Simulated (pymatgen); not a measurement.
# CsCaF₃: X-ray powder diffraction

CsCaF₃ is cubic, space group Pm3̄m (No. 221). This is a computed pattern, not a measured one: kinematic X-ray intensities for Cu Kα radiation (1.5418 Å) from 5° to 80°, with B factors of 1.2 to 1.9 Å² and neutral spherical atoms. Lines under 0.5 % of the strongest are left out.

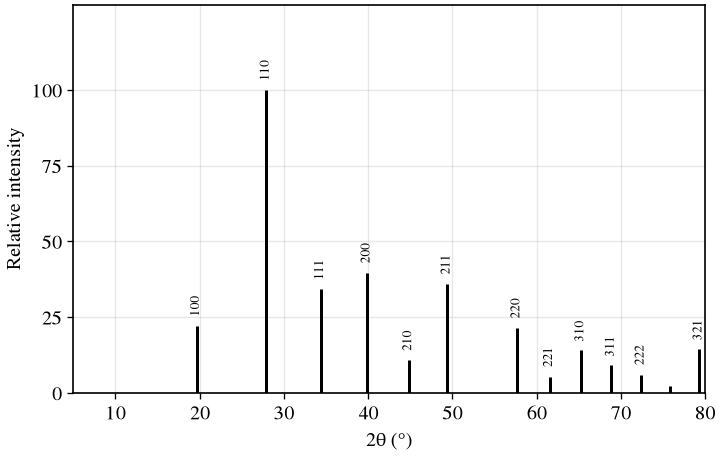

**Which spacing of lattice planes gives the strongest line?** d = λ / (2 sin θ) = 1.5418 / (2 × sin 13.955°) = 3.197 Å; the planes are (110).

**Where would the line at 34.36° stand with Cr Kα radiation (2.291 Å)?** The spacing stays at 2.610 Å, so sin θ = 2.291 / (2 × 2.610) = 0.4389 and 2θ = 52.1°.

**The line at 34.36° is (111). How long is the edge of the cubic cell?** a = d√3 = 2.610 × 1.732 = 4.52 Å.

Cost of the run (pymatgen, X-ray powder pattern, CsCaF3): 1.5 s of wall time on 1 thread of Arm Neoverse V1, shared host.
